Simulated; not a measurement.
**Run report: Pd, geometry relaxation (part 1 of 2)**

- system: Pd (Fm-3m, 1 atom in the cell)
- method: DFT, r2SCAN, PAW with the program's default frozen-core files, scalar-relativistic, no spin polarisation

The structure derives from an entry of the Crystallography Open Database. It belongs to a series of runs on one base structure; here: relaxed, PAW files. Figures and captions count atoms from 1; the log counts them from 0 in places.

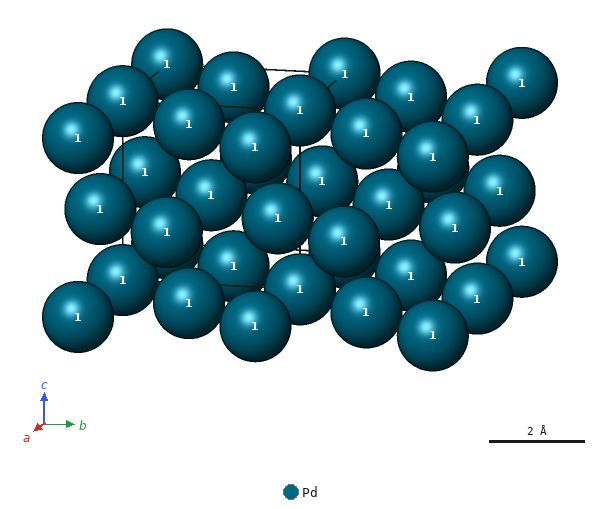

Fig. 1: The starting structure (spheres-only view of the cell 4 times as large as that of the calculation, set on its symmetry axes, repeated 2 × 2 × 1, seen slightly off an axis; atoms are numbered from 1 in the order of the input).

**The input**
```yaml
crystal:
  lattice:
    - [0.0, 1.9449, 1.9449]
    - [1.9449, 0.0, 1.9449]
    - [1.9449, 1.9449, 0.0]
  atoms:
    - { symbol: Pd, position: [0.0, 0.0, 0.0] }
kpoints:
  mp_grid: { grid: [22, 22, 22] }
scf:
  occupations: { method: fermi_dirac, width: 0.05 }
hamiltonian:
  xc: r2scan
  pseudopotentials: { kind: paw }
output:
  forces: true
  stress: true
  write_density: true
  write_potential: true
  elf: true
  volumetric_format: npy
relax:
  f_tol: 0.003
  max_steps: 80
  cell: {}
```

Machine: 1 thread of AMD EPYC (Zen 4), 64 GiB of memory available, shared host.

Launched with:
```bash
dft run input.yaml --threads 1 --pin off --max-ram 3072MiB --backend cpu --events-out ev --progress --plain --runs-dir out
```

**What the program printed**
```
Engine: dft, x86_64-unknown-linux-gnu
Pseudopotentials: kind: paw
Pseudopotential: Pd, paw, valence charge 18, recommended cutoff 500 eV (meta_gga), Pd.paw
Functional definition: r2SCAN
  parameter k0 = 0.174
  parameter k1 = 0.065
  parameter a1 = 4.9479
  exchange = r2scan_x(k0 = k0, k1 = k1, a1 = a1)
  correlation = r2scan_c
Crystal: 1 atoms, lattice volume = 14.714 Å³
Basis set: ecut = 500 eV, 339 PW (Γ), exchange–correlation on 96×96×96 points (64 copies of the dense FFT grid, shifted against one another)
Bands: 13, of which v1, the nominal top of the filled ones, is band 9 counted from 1 (8 counted from 0)
Symmetry: 48 space group operations
Space group: Fm-3m (ITA 225), of the structure as read, at distance tolerance 2.5e-5 Å
k-points: 328 of 10648
Non-local potential: Pd, projectors of the file, l = 0: 2, l = 1: 2, l = 2: 2, l = 3: 1
PAW form: soft (Blöchl's): semilocal exchange-correlation on the pseudo side does not see the compensation charge
PAW frozen core: Pd, regenerated for the run's functional (the file was generated under x = pbe(κ = 0.804, μ = 0.2195149727645171), c = pbe(β = 0.06672455060314922))
PAW one-centre angular grid: Pd, 590 points (default); XC on 160 Gauss nodes
Initial density: superposition of atomic densities (neutral atoms: chi_scale 0, normalization atom), corrected by the library's trained network
Initial wavefunctions: pseudopotential atomic-orbital guess
Functional: x = r2scan, c = r2scan; τ floored in thin density (d = 2e-4 eV/Å³)
SCF iter   1: F=—  HF=-6985.736866 eV  |F-HF|=—  |Δ(HF+E_count)|=         —  Δρ=2.12e-2  dr2=4.94e-2  dr2_τ=9.61e-3  ethr=1.77e-3  ⟨swp⟩=5.8  Hψ=25126  notcnv=0
preconditioner: auto → none  [metal: Δε(μ)=0.004 eV  Ē_g=14.998 eV  σ=0.050 eV  W_gap=0.02  n_scr=8 (ndim 8)  ℏωp=30.6 eV  f_vac=0.000  D(μ)=2.11/eV (n_scr^D=26)  sad-step TF]
SCF iter   2: F=—  HF=-6985.741661 eV  |F-HF|=—  |Δ(HF+E_count)|=   4.79e-3  Δρ=9.19e-3  dr2=4.47e-3  dr2_τ=1.13e-3  ethr=2.75e-4  ⟨swp⟩=2.0  Hψ=8103  notcnv=0
SCF iter   3: F=—  HF=-6985.743466 eV  |F-HF|=—  |Δ(HF+E_count)|=   1.81e-3  Δρ=4.51e-3  dr2=2.69e-3  dr2_τ=1.31e-4  ethr=2.48e-5  ⟨swp⟩=2.2  Hψ=7040  notcnv=0
SCF iter   4: F=—  HF=-6985.743079 eV  |F-HF|=—  |Δ(HF+E_count)|=   3.87e-4  Δρ=9.11e-4  dr2=1.22e-4  dr2_τ=3.34e-6  ethr=1.50e-5  ⟨swp⟩=2.2  Hψ=5615  notcnv=0
SCF iter   5: F=—  HF=-6985.743098 eV  |F-HF|=—  |Δ(HF+E_count)|=   1.91e-5  Δρ=3.64e-4  dr2=1.61e-5  dr2_τ=8.62e-7  ethr=6.76e-7  ⟨swp⟩=2.1  Hψ=6289  notcnv=0
SCF iter   6: F=—  HF=-6985.743104 eV  |F-HF|=—  |Δ(HF+E_count)|=   5.91e-6  Δρ=1.45e-4  dr2=2.69e-6  dr2_τ=9.85e-8  ethr=8.92e-8  ⟨swp⟩=1.2  Hψ=4633  notcnv=0
SCF iter   7: F=—  HF=-6985.743103 eV  |F-HF|=—  |Δ(HF+E_count)|=   5.16e-7  Δρ=3.87e-5  dr2=2.01e-7  dr2_τ=5.73e-9  ethr=1.50e-8  ⟨swp⟩=2.0  Hψ=6085  notcnv=0
SCF iter   8: F=-6985.743103 eV  HF=-6985.743103 eV  |F-HF|=8.45e-9  |Δ(HF+E_count)|=   3.47e-8  Δρ=9.99e-6  dr2=1.28e-8  dr2_τ=4.25e-10  ethr=5.56e-10  ⟨swp⟩=7.0  Hψ=20618  notcnv=0
SCF 1 converged in 8 iterations: F = -6985.743103 eV  dr2 = 1.28e-8
  greatest PAW one-centre occupation: 1.003 electrons in one spin orbital (limit 2), on the Pd atom at site 0 (counted from 0), in its partial waves of l = 0
relax step   1: F+E_penalty+E_count = -6985.74310310 eV  Δ(F+E_penalty+E_count) = +0.000e0 eV  max|allowed force component| = 0.000e0 eV/Å  Δτ_max = 0.0000 Å  P = +2.845 GPa  Ω = 14.714 Å³  (8 SCF iters, dr2 threshold 1.00e-7 eV, accepted)
Crystal: 1 atoms, lattice volume = 15.086 Å³
Basis set: ecut = 500 eV, 387 PW (Γ), exchange–correlation on 96×96×96 points (64 copies of the dense FFT grid, shifted against one another)
Initial density: handed on by an earlier stage of this run
Initial wavefunctions: those handed on with the density
iter 1 solved again at ethr=2.19e-5 eV; its pass at ethr=3.10e-3 eV (dr2=3.93e-3 eV) is discarded
SCF iter   1: F=—  HF=-6985.724326 eV  |F-HF|=—  |Δ(HF+E_count)|=         —  Δρ=5.25e-3  dr2=4.28e-3  dr2_τ=1.37e-2  ethr=2.19e-5  ⟨swp⟩=1.0  Hψ=29202  notcnv=0
preconditioner: auto → none  [metal: Δε(μ)=0.006 eV  Ē_g=14.668 eV  σ=0.050 eV  W_gap=0.03  n_scr=8 (ndim 8)  ℏωp=30.2 eV  f_vac=0.000  D(μ)=2.19/eV (n_scr^D=26)]
SCF iter   2: F=—  HF=-6985.744677 eV  |F-HF|=—  |Δ(HF+E_count)|=   2.04e-2  Δρ=5.80e-3  dr2=4.27e-3  dr2_τ=3.78e-4  ethr=2.19e-5  ⟨swp⟩=2.1  Hψ=7816  notcnv=0
SCF iter   3: F=—  HF=-6985.743527 eV  |F-HF|=—  |Δ(HF+E_count)|=   1.15e-3  Δρ=1.80e-3  dr2=3.39e-4  dr2_τ=2.45e-5  ethr=2.19e-5  ⟨swp⟩=2.2  Hψ=6069  notcnv=0
SCF iter   4: F=—  HF=-6985.743487 eV  |F-HF|=—  |Δ(HF+E_count)|=   3.92e-5  Δρ=9.20e-4  dr2=1.27e-4  dr2_τ=4.84e-6  ethr=1.88e-6  ⟨swp⟩=2.1  Hψ=6671  notcnv=0
SCF iter   5: F=—  HF=-6985.743463 eV  |F-HF|=—  |Δ(HF+E_count)|=   2.43e-5  Δρ=5.11e-4  dr2=3.88e-5  dr2_τ=1.01e-6  ethr=7.06e-7  ⟨swp⟩=1.0  Hψ=4336  notcnv=0
SCF iter   6: F=—  HF=-6985.743460 eV  |F-HF|=—  |Δ(HF+E_count)|=   3.09e-6  Δρ=2.87e-4  dr2=1.21e-5  dr2_τ=3.78e-7  ethr=2.15e-7  ⟨swp⟩=1.0  Hψ=4264  notcnv=0
SCF iter   7: F=—  HF=-6985.743458 eV  |F-HF|=—  |Δ(HF+E_count)|=   1.93e-6  Δρ=1.58e-4  dr2=3.68e-6  dr2_τ=1.31e-7  ethr=6.73e-8  ⟨swp⟩=1.0  Hψ=4264  notcnv=0
SCF iter   8: F=—  HF=-6985.743457 eV  |F-HF|=—  |Δ(HF+E_count)|=   7.82e-7  Δρ=4.89e-5  dr2=3.48e-7  dr2_τ=1.29e-8  ethr=2.04e-8  ⟨swp⟩=2.1  Hψ=5878  notcnv=0
SCF iter   9: F=-6985.743457 eV  HF=-6985.743457 eV  |F-HF|=4.72e-9  |Δ(HF+E_count)|=   7.89e-8  Δρ=6.84e-6  dr2=6.74e-9  dr2_τ=2.30e-10  ethr=5.56e-10  ⟨swp⟩=6.9  Hψ=21198  notcnv=0
SCF 2 converged in 9 iterations: F = -6985.743457 eV  dr2 = 6.74e-9
relax step   2: F+E_penalty+E_count = -6985.74345722 eV  Δ(F+E_penalty+E_count) = -3.541e-4 eV  max|allowed force component| = 0.000e0 eV/Å  Δτ_max = 0.0000 Å  P = -1.845 GPa  Ω = 15.086 Å³  energy of the carried Pulay correction = -6.601e-4 eV  (9 SCF iters, dr2 threshold 1.00e-7 eV, accepted)
Crystal: 1 atoms, lattice volume = 14.937 Å³
iter 1 solved again at ethr=3.29e-6 eV; its pass at ethr=3.10e-3 eV (dr2=5.92e-4 eV) is discarded
SCF iter   1: F=—  HF=-6985.741501 eV  |F-HF|=—  |Δ(HF+E_count)|=         —  Δρ=2.05e-3  dr2=6.42e-4  dr2_τ=2.12e-3  ethr=3.29e-6  ⟨swp⟩=1.9  Hψ=28801  notcnv=0
preconditioner: auto → none  [metal: Δε(μ)=0.007 eV  Ē_g=14.790 eV  σ=0.050 eV  W_gap=0.03  n_scr=8 (ndim 8)  ℏωp=30.4 eV  f_vac=0.000  D(μ)=2.22/eV (n_scr^D=26)]
SCF iter   2: F=—  HF=-6985.744787 eV  |F-HF|=—  |Δ(HF+E_count)|=   3.29e-3  Δρ=2.19e-3  dr2=6.04e-4  dr2_τ=5.33e-5  ethr=3.29e-6  ⟨swp⟩=2.1  Hψ=6508  notcnv=0
SCF iter   3: F=—  HF=-6985.744624 eV  |F-HF|=—  |Δ(HF+E_count)|=   1.63e-4  Δρ=6.70e-4  dr2=4.65e-5  dr2_τ=3.36e-6  ethr=3.29e-6  ⟨swp⟩=2.3  Hψ=5889  notcnv=0
SCF iter   4: F=—  HF=-6985.744616 eV  |F-HF|=—  |Δ(HF+E_count)|=   8.45e-6  Δρ=3.04e-4  dr2=1.39e-5  dr2_τ=5.08e-7  ethr=2.58e-7  ⟨swp⟩=2.2  Hψ=6694  notcnv=0
SCF iter   5: F=—  HF=-6985.744613 eV  |F-HF|=—  |Δ(HF+E_count)|=   2.20e-6  Δρ=1.67e-4  dr2=4.16e-6  dr2_τ=1.07e-7  ethr=7.72e-8  ⟨swp⟩=1.0  Hψ=4264  notcnv=0
SCF iter   6: F=—  HF=-6985.744613 eV  |F-HF|=—  |Δ(HF+E_count)|=   5.93e-7  Δρ=9.54e-5  dr2=1.34e-6  dr2_τ=4.13e-8  ethr=2.31e-8  ⟨swp⟩=1.0  Hψ=4264  notcnv=0
SCF iter   7: F=—  HF=-6985.744613 eV  |F-HF|=—  |Δ(HF+E_count)|=   2.23e-7  Δρ=4.81e-5  dr2=3.37e-7  dr2_τ=1.18e-8  ethr=7.42e-9  ⟨swp⟩=1.0  Hψ=4264  notcnv=0
SCF iter   8: F=-6985.744613 eV  HF=-6985.744613 eV  |F-HF|=1.87e-8  |Δ(HF+E_count)|=   7.07e-8  Δρ=1.36e-5  dr2=2.70e-8  dr2_τ=9.18e-10  ethr=5.56e-10  ⟨swp⟩=7.0  Hψ=20978  notcnv=0
SCF 3 converged in 8 iterations: F = -6985.744613 eV  dr2 = 2.70e-8
relax step   3: F+E_penalty+E_count = -6985.74461256 eV  Δ(F+E_penalty+E_count) = -1.155e-3 eV  max|allowed force component| = 0.000e0 eV/Å  Δτ_max = 0.0000 Å  P = -0.063 GPa  Ω = 14.937 Å³  energy of the carried Pulay correction = -3.985e-4 eV  (8 SCF iters, dr2 threshold 1.00e-7 eV, accepted)
Crystal: 1 atoms, lattice volume = 14.932 Å³
iter 1 solved again at ethr=5.68e-9 eV; its pass at ethr=3.10e-3 eV (dr2=1.02e-6 eV) is discarded
SCF iter   1: F=—  HF=-6985.744619 eV  |F-HF|=—  |Δ(HF+E_count)|=         —  Δρ=8.53e-5  dr2=1.11e-6  dr2_τ=2.52e-6  ethr=5.68e-9  ⟨swp⟩=1.3  Hψ=26383  notcnv=0
preconditioner: auto → none  [metal: Δε(μ)=0.007 eV  Ē_g=14.790 eV  σ=0.050 eV  W_gap=0.03  n_scr=8 (ndim 8)  ℏωp=30.4 eV  f_vac=0.000  D(μ)=2.21/eV (n_scr^D=26)]
SCF iter   2: F=—  HF=-6985.744623 eV  |F-HF|=—  |Δ(HF+E_count)|=   3.86e-6  Δρ=8.34e-5  dr2=8.65e-7  dr2_τ=8.29e-8  ethr=5.68e-9  ⟨swp⟩=2.1  Hψ=6480  notcnv=0
SCF iter   3: F=—  HF=-6985.744623 eV  |F-HF|=—  |Δ(HF+E_count)|=   2.41e-7  Δρ=2.27e-5  dr2=4.98e-8  dr2_τ=3.96e-9  ethr=4.81e-9  ⟨swp⟩=2.4  Hψ=6046  notcnv=0
SCF iter   4: F=—  HF=-6985.744623 eV  |F-HF|=—  |Δ(HF+E_count)|=   4.85e-9  Δρ=1.11e-5  dr2=1.84e-8  dr2_τ=6.78e-10  ethr=2.77e-10  ⟨swp⟩=2.1  Hψ=6692  notcnv=0
SCF iter   5: F=-6985.744623 eV  HF=-6985.744623 eV  |F-HF|=3.61e-9  |Δ(HF+E_count)|=   2.99e-9  Δρ=6.02e-6  dr2=5.36e-9  dr2_τ=1.34e-10  ethr=5.44e-11  ⟨swp⟩=6.0  Hψ=18684  notcnv=0
SCF 4 converged in 5 iterations: F = -6985.744623 eV  dr2 = 5.36e-9
relax step   4: F+E_penalty+E_count = -6985.74462270 eV  Δ(F+E_penalty+E_count) = -1.014e-5 eV  max|allowed force component| = 0.000e0 eV/Å  Δτ_max = 0.0000 Å  P = +0.001 GPa  Ω = 14.932 Å³  energy of the carried Pulay correction = -3.894e-4 eV  (5 SCF iters, dr2 threshold 9.79e-9 eV, accepted)
Initial wavefunctions: pseudopotential atomic-orbital guess (no wavefunctions were taken with the density)
iter 1 solved again at ethr=2.52e-8 eV; its pass at ethr=3.10e-3 eV (dr2=4.54e-6 eV) is discarded
```

Cost: the run behind this needed 23 s of wall time on one thread of AMD EPYC 9R14 (Zen 4). The machine was shared with other jobs. The program was a development build.
